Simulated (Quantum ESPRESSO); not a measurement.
# Vibrational modes of LiC

LiC, orthorhombic, space group Immm (No. 71). The arrows show how the atoms move in one of the vibrations at the zone centre; half a period later all arrows turn round. Modes computed with LDA in Quantum ESPRESSO (a plane-wave cutoff of 1007 eV and 8 × 8 × 8 k-points).

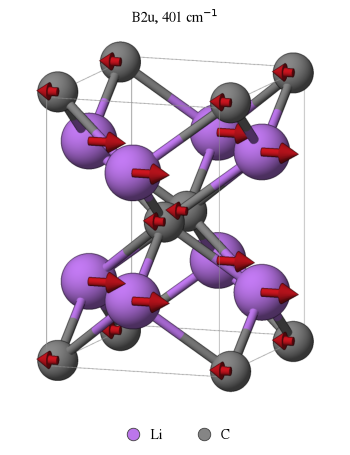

The B2u mode at 401 cm⁻¹: Li has 63 % of the kinetic energy. It absorbs infrared light. For polar vibrations these are the transverse frequencies; the longitudinal partner, which the crystal's own electric field lifts, lies higher.

Wall times in the study that this comes from, which may hold more runs than are used here (LDA, LiC, 4 atoms, k-mesh 8×8×8, cutoff 74 Ry), on shared hosts:

| program | run | hardware | wall time |
| --- | --- | --- | --- |
| Quantum ESPRESSO's pw.x | SCF | 8 MPI ranks of Arm Neoverse V1 | 11 s |
| Quantum ESPRESSO's ph.x | phonons by linear response | 8 MPI ranks of Arm Neoverse V1 | 12 min |
| Quantum ESPRESSO's dynmat.x | zone-centre modes, IR and Raman | 1 thread of Arm Neoverse V1 | 0.46 s |

Each time is that of one step. Some steps read the files of earlier runs, which need not all be listed here.

[This study's Quantum ESPRESSO runs used a patched development version (8.0dev).]
